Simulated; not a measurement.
# ScAl₃: phonon widths from electron–phonon coupling

ScAl₃ (space group Pm3̄m, No. 221), with a = 4.106 Å. Computed with PBE: phonons by linear response on 3 × 3 × 3 wavevectors and couplings interpolated to a 20 × 20 × 20 mesh, at the computed lattice constants. The area of each dot shows the half width of that phonon.

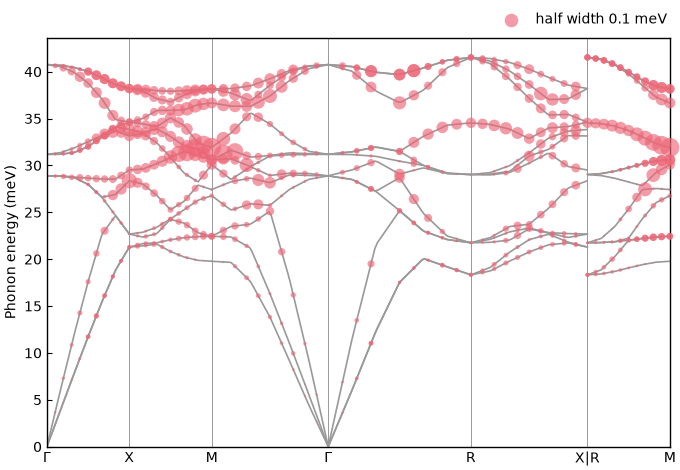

Phonons decay into electron–hole pairs, which gives them a width. The largest half width on these lines is 0.20 meV, for a phonon of 31.9 meV at M. Dots stand at the 58 wavevectors for which widths are at hand; bare stretches of the lines say nothing on damping. Summed over the whole zone the coupling constant is λ = 0.21. Halving the mesh of the coupling within this run changes λ by 6 %, so it is settled no better than that.

Cost of the run (DFPT phonons and electron-phonon coupling, PBE, ScAl3, 4 atoms, k-mesh 12×12×12, cutoff 420 eV, q-mesh 3×3×3, dense mesh 20×20×20): 34 s of wall time on 1 × NVIDIA GB200 (shared by up to 2 runs) with 16 threads of Arm Neoverse V2, shared host.
